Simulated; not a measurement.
**Debugging a many-body input for LuAlO3 (Pnma)**

What is wrong with this input for LuAlO3 (Pnma)?

Main program and level: unnamed code; G0W0 on LDA, plane waves, PAW.

In doubt: one-shot GW on d or f shells is unsure, so the values of those runs are not to be relied on.

## Step 1: The starting structure

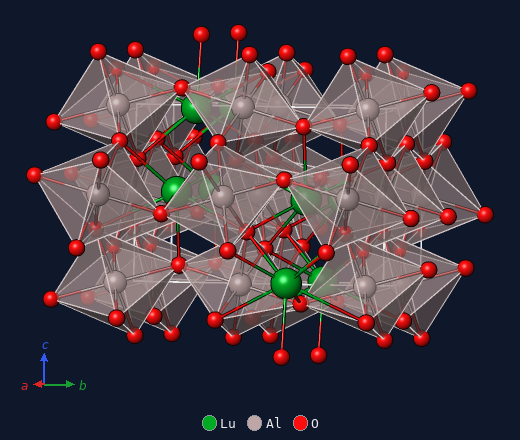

Start, viewed slightly off an axis; lutetium green, aluminium light grey, oxygen red. 2×1×1 cells are drawn. Some periodic images of atoms are drawn too.

The cell and positions are those that the Materials Project relaxed with its own functionals (PBE, PBE+U or r2SCAN), kept fixed. Spin-orbit coupling is left out unless a step names it. The default PAW set here is soft_2. Its files were made with PBE.

## Step 2: First try

Input file input.yaml:

```yaml
crystal:
  lattice:
    - [5.361787, 0.0, 0.0]
    - [0.0, 7.36044, 0.0]
    - [0.0, 0.0, 5.119996]
  atoms:
    - { symbol: Lu, position: [0.936424, 0.75, 0.017124] }
    - { symbol: Lu, position: [0.436424, 0.75, 0.482876] }
    - { symbol: Lu, position: [0.563576, 0.25, 0.517124] }
    - { symbol: Lu, position: [0.063576, 0.25, 0.982876] }
    - { symbol: Al, position: [0.5, 0.0, 0.0] }
    - { symbol: Al, position: [0.5, 0.5, 0.0] }
    - { symbol: Al, position: [0.0, 0.0, 0.5] }
    - { symbol: Al, position: [0.0, 0.5, 0.5] }
    - { symbol: O, position: [0.46717, 0.25, 0.102102] }
    - { symbol: O, position: [0.200364, 0.552919, 0.198775] }
    - { symbol: O, position: [0.200364, 0.947081, 0.198775] }
    - { symbol: O, position: [0.700364, 0.947081, 0.301225] }
    - { symbol: O, position: [0.700364, 0.552919, 0.301225] }
    - { symbol: O, position: [0.96717, 0.25, 0.397898] }
    - { symbol: O, position: [0.03283, 0.75, 0.602102] }
    - { symbol: O, position: [0.299636, 0.052919, 0.698775] }
    - { symbol: O, position: [0.299636, 0.447081, 0.698775] }
    - { symbol: O, position: [0.799636, 0.052919, 0.801225] }
    - { symbol: O, position: [0.799636, 0.447081, 0.801225] }
    - { symbol: O, position: [0.53283, 0.75, 0.897898] }
kpoints:
  mp_grid: { grid: [2, 2, 2] }
hamiltonian:
  xc: lda
scf:
  occupations: { method: fixed }
gw:
  n_empty_bands: 328
  ecut_chi: 10
  qp_bands: [v4, c4]
  qp_kpoints: band_edges
  screening: { model: contour_deformation }
```

Launch:

```sh
> dft run input.yaml --threads 24 --pin off --max-ram 82944MiB --backend cuda --events-out ev --progress --plain --runs-dir out --devices 1 --max-vram 78GiB
```

Numbers of over 12 decimals in the logs are rounded to 6 here.

What it wrote:

```text
GPUs: using 1 of 1 available (devices: 1).
Engine: dft, aarch64-unknown-linux-gnu
Pseudopotentials: kind: paw
Pseudopotential: Lu, paw, valence charge 25, recommended cutoff 420 eV (normal), Lu.paw
Pseudopotential: Al, paw, valence charge 3, recommended cutoff 420 eV (normal), Al.paw
Pseudopotential: O, paw, valence charge 6, recommended cutoff 420 eV (normal), O.paw
Functional definition: SPW92
  exchange = slater_x
  correlation = pw_c
[...]
Crystal: 20 atoms, lattice volume = 202.061 Å³
Basis set: ecut = 420 eV, 3969 PW (Γ)
Bands: 112, of which v1, the nominal top of the filled ones, is band 92 counted from 1 (91 counted from 0)
Symmetry: 8 space group operations
Space group: Pnma (ITA 62), of the structure as read, at distance tolerance 5.9e-5 Å
k-points: 8
Non-local potential: Lu, projectors of the file, l = 0: 3, l = 1: 2, l = 2: 2, l = 3: 3
Non-local potential: Al, projectors of the file, l = 0: 2, l = 1: 2, l = 2: 1
Non-local potential: O, projectors of the file, l = 0: 2, l = 1: 2, l = 2: 1
PAW form: soft (Blöchl's): semilocal exchange-correlation on the pseudo side does not see the compensation charge
PAW frozen core: Lu, regenerated for the run's functional, and the local potential with it (the file was generated under x = pbe(κ = 0.804, μ = 0.219515), c = pbe(β = 0.066725))
PAW frozen core: Al, regenerated for the run's functional, and the local potential with it (the file was generated under x = pbe(κ = 0.804, μ = 0.219515), c = pbe(β = 0.066725))
PAW frozen core: O, regenerated for the run's functional, and the local potential with it (the file was generated under x = pbe(κ = 0.804, μ = 0.219515), c = pbe(β = 0.066725))
PAW one-centre angular grid: Lu, 590 points (default); XC on 64 Gauss nodes
PAW one-centre angular grid: Al, 110 points (default); XC on 64 Gauss nodes
PAW one-centre angular grid: O, 110 points (default); XC on 64 Gauss nodes
Initial density: superposition of atomic densities (neutral atoms: chi_scale 0, normalization atom), corrected by the library's trained network
Initial wavefunctions: pseudopotential atomic-orbital guess
[...]
Functional: x = slater, c = lda
SCF iter   1: F=—  HF=-66725.527532 eV  |F-HF|=—  |Δ(HF+E_count)|=         —  Δρ=1.91e-2  dr2=6.73e-1  ethr=1.77e-3  ⟨swp⟩=6.0  Hψ=3539  notcnv=0  defer=130
preconditioner: auto → Resta (q_TF=auto, 2.686 Å⁻¹)  ε∞=6.4  [insulator: Δε(μ)=5.439 eV  Ē_g=14.866 eV  n_scr=62 (ndim 8)  ℏωp=34.7 eV  f_vac=0.000  ε∞_Penn≈6.4]
SCF iter   2: F=—  HF=-66725.336685 eV  |F-HF|=—  |Δ(HF+E_count)|=   1.91e-1  Δρ=4.68e-3  dr2=2.15e-2  ethr=3.66e-4  ⟨swp⟩=3.6  Hψ=1772  notcnv=0  defer=140
SCF iter   3: F=—  HF=-66725.331329 eV  |F-HF|=—  |Δ(HF+E_count)|=   5.36e-3  Δρ=2.45e-3  dr2=7.34e-3  ethr=1.17e-5  ⟨swp⟩=2.9  Hψ=1388  notcnv=0  defer=140
SCF iter   4: F=—  HF=-66725.331133 eV  |F-HF|=—  |Δ(HF+E_count)|=   1.96e-4  Δρ=1.02e-3  dr2=1.38e-3  ethr=3.99e-6  ⟨swp⟩=4.0  Hψ=1923  notcnv=0  defer=140
SCF iter   5: F=—  HF=-66725.328979 eV  |F-HF|=—  |Δ(HF+E_count)|=   2.15e-3  Δρ=2.70e-4  dr2=9.21e-5  ethr=7.49e-7  ⟨swp⟩=3.0  Hψ=2234  notcnv=0  defer=140
SCF iter   6: F=—  HF=-66725.328972 eV  |F-HF|=—  |Δ(HF+E_count)|=   7.09e-6  Δρ=8.45e-5  dr2=1.56e-5  ethr=5.01e-8  ⟨swp⟩=2.2  Hψ=1652  notcnv=0  defer=132
SCF iter   7: F=—  HF=-66725.328966 eV  |F-HF|=—  |Δ(HF+E_count)|=   6.21e-6  Δρ=3.32e-5  dr2=1.81e-6  ethr=8.50e-9  ⟨swp⟩=2.6  Hψ=1897  notcnv=0  defer=135
SCF iter   8: F=—  HF=-66725.328966 eV  |F-HF|=—  |Δ(HF+E_count)|=   3.29e-7  Δρ=1.74e-5  dr2=5.35e-7  ethr=9.84e-10  ⟨swp⟩=3.4  Hψ=2099  notcnv=0  defer=135
SCF iter   9: F=-66725.328965 eV  HF=-66725.328965 eV  |F-HF|=4.84e-8  |Δ(HF+E_count)|=   1.48e-7  Δρ=4.82e-6  dr2=5.70e-8  ethr=5.43e-11  ⟨swp⟩=14.0  Hψ=6165  notcnv=0
SCF 1 converged in 9 iterations: F = -66725.328965 eV  dr2 = 5.70e-8
[...]
NSCF: frozen V_eff on 8 k-points
[...]
SCF converged after 9 iterations
[...]
0    96     18.0753   -10.9055    -4.0828   -17.1381  0.8577    20.2618    20.2250  root
     1    89     11.0916   -30.4802     4.0408   -24.4855  0.8510     9.1062     9.1378  root
     1    90     11.0916   -30.4802     4.0408   -24.4855  0.8510     9.1062     9.1378  root
     1    91     11.3895   -31.8301     4.0354   -25.7314  0.8520     9.2915     9.3263  root
     1    92     11.3895   -31.8301     4.0354   -25.7314  0.8520     9.2915     9.3263  root
     1    93     17.7051    -9.5174    -4.0837   -15.7288  0.8598    19.8675    19.8328  root
     1    94     17.7051    -9.5174    -4.0837   -15.7288  0.8598    19.8675    19.8328  root
     1    95     18.3646   -10.1125    -4.0975   -16.4122  0.8598    20.6046    20.5669  root
     1    96     18.3646   -10.1125    -4.0975   -16.4122  0.8598    20.6046    20.5669  root
     2    89     11.2116   -30.1421     4.0226   -24.2561  0.8518     9.3200     9.3482  root
     2    90     11.2116   -30.1421     4.0226   -24.2561  0.8518     9.3200     9.3482  root
     2    91     11.2619   -31.4572     4.0335   -25.4031  0.8517     9.2079     9.2413  root
     2    92     11.2619   -31.4572     4.0335   -25.4031  0.8517     9.2079     9.2413  root
     2    93     17.8489   -10.1541    -3.9948   -16.3232  0.8623    20.0578    20.0232  root
[...]
7    92     11.2172   -31.8854     4.1282   -25.6128  0.8500     9.0336     9.0729  root
     7    93     18.3251    -9.9904    -4.1362   -16.2611  0.8572    20.4963    20.4595  root
     7    94     18.3251    -9.9904    -4.1362   -16.2611  0.8572    20.4963    20.4595  root
     7    95     18.3251    -9.9904    -4.1362   -16.2611  0.8572    20.4963    20.4595  root
     7    96     18.3251    -9.9904    -4.1362   -16.2611  0.8572    20.4963    20.4595  root
```

Run time: 6.5 s. Hardware: 1 × NVIDIA GB200 (shared by 2 runs) with 24 threads of Arm Neoverse V2, shared host; peak memory 1.4 GiB; 22 s of CPU time.

**Diagnosis.**

The run ended normally, though the input holds a fault or crude settings.

The fault: screening cutoff of 10 eV. Nearly all local fields and short-range correlation are left out.

It printed a gap of 8.99 eV, which is an artefact of the settings.

## Step 3: A better input

G0W0 replaces the xc potential by the self-energy, built once from these orbitals. Only a window of levels is corrected, while the sums run over the empty bands that the input names.

Changes to input.yaml since step 2:

```diff
@@ -27,3 +27,3 @@
 kpoints:
-  mp_grid: { grid: [2, 2, 2] }
+  mp_grid: { grid: [4, 2, 4] }
 hamiltonian:
@@ -33,4 +33,4 @@
 gw:
-  n_empty_bands: 328
-  ecut_chi: 10
+  n_empty_bands: 431
+  ecut_chi: 96
   qp_bands: [v4, c4]
```

What it wrote:

```text
GPUs: using 1 of 1 available (devices: 1).
[...]
Crystal: 20 atoms, lattice volume = 202.061 Å³
Basis set: ecut = 420 eV, 3969 PW (Γ)
Bands: 112, of which v1, the nominal top of the filled ones, is band 92 counted from 1 (91 counted from 0)
[... 1 set-up line as in the run before ...]
[...]
k-points: 18 of 32
[...]
SCF iter   1: F=—  HF=-66725.577460 eV  |F-HF|=—  |Δ(HF+E_count)|=         —  Δρ=1.93e-2  dr2=6.89e-1  ethr=1.77e-3  ⟨swp⟩=6.0  Hψ=8147  notcnv=0  defer=294
[...]
SCF iter   9: F=-66725.379414 eV  HF=-66725.379414 eV  |F-HF|=2.96e-8  |Δ(HF+E_count)|=   1.42e-7  Δρ=4.49e-6  dr2=4.91e-8  ethr=5.43e-11  ⟨swp⟩=13.7  Hψ=14619  notcnv=0
SCF 1 converged in 9 iterations: F = -66725.379414 eV  dr2 = 4.91e-8
[...]
NSCF: frozen V_eff on 18 k-points
[...]
SCF converged after 9 iterations
[...]
10    96     18.2433   -10.5549    -4.5409   -16.7218  0.8312    19.8899    19.8693  root
    11    89     11.1958   -31.1660     5.1782   -25.0513  0.7842    10.2511    10.2593  root
    11    90     11.1958   -31.1660     5.1782   -25.0513  0.7842    10.2511    10.2593  root
    11    91     11.2483   -32.3195     5.2312   -26.0954  0.7847    10.2462    10.2554  root
    11    92     11.2483   -32.3195     5.2312   -26.0954  0.7847    10.2462    10.2554  root
    11    93     17.9168    -9.7241    -4.5836   -15.8871  0.8333    19.5156    19.4961  root
    11    94     17.9168    -9.7241    -4.5836   -15.8871  0.8333    19.5156    19.4961  root
    11    95     18.1037   -10.4856    -4.5303   -16.6359  0.8320    19.7440    19.7237  root
[...]
17    93     18.3250   -10.0251    -4.6232   -16.2607  0.8295    19.9588    19.9374  root
    17    94     18.3250   -10.0251    -4.6232   -16.2607  0.8295    19.9588    19.9374  root
    17    95     18.3250   -10.0251    -4.6232   -16.2607  0.8295    19.9588    19.9374  root
    17    96     18.3250   -10.0251    -4.6232   -16.2607  0.8295    19.9588    19.9374  root
```

The job ended after 18 s (1 × NVIDIA GB200 (shared by 2 runs) with 24 threads; peak memory 2.5 GiB).

This step gave:

| Property | Result |
| --- | --- |
| bands summed | 523 |
| RPA ε∞ on this mesh (eigenvalues) | 3.954, 4.052, 4.122 |
| plane waves in the screening matrix | 415 |
| q-points in the mesh | 32 |
| G0W0 gap on the mesh | 7.637 eV |
| k of the valence top | 0, 0, 0 |
| k of the conduction bottom | 0, 0, 0 |
| starting gap on the mesh | 5.618 eV |
| Z at the valence top | 0.7870 |
| Z at the conduction bottom | 0.8381 |
| least direct G0W0 gap on the computed points | 7.637 eV |

The gap on the mesh goes from 5.62 eV to 7.64 eV, a correction of +2.02 eV. Between the two edge states, bare exchange in place of the xc potential would open the gap by 10.92 eV, and correlation takes back 8.90 eV.

## Step 4: What came out

| Property | Result |
| --- | --- |
| first try | converged after 6.5 s |
| better run | G0W0 gap on the mesh 7.64 eV (4×2×4 mesh, 431 empty bands, screening to 96 eV) |

What this shows: The second run differs in: mesh, empty bands and screening cutoff (eV). Bands and cutoff are finite, so the gap is not at the basis limit. The miss can reach some tenths of an eV and take either sign; the mesh is an error of its own. The 4×2×4 mesh is coarse for this cell (its supercell is 15 Å along the shortest edge). The RPA ε∞ on it, from the LDA start, is 3.95, 4.05 and 4.12; such meshes misread the long-range screening, most where the gap is narrow. The many-body steps are scalar-relativistic: spin-orbit coupling is not in them.

[Paths, hosts, dates, memory and timing lines, banners, echoed tables and standing remarks are left out of the program output.]

[Logs are printed without paths, hosts, clocks, repeated set-up lines and the standing remarks that a program may print on its own settings, such as how far it seeks lower states.]

[Runs of the session that timed out or met a known fault of the program may be left out.]

[Cells called generated may have been cut or substituted from an entry of the Crystallography Open Database or the Materials Project.]

[Hosts, paths, dates, database ids (printed as entryN), source tags and the programs' standing remarks are cut or masked in the printed files.]
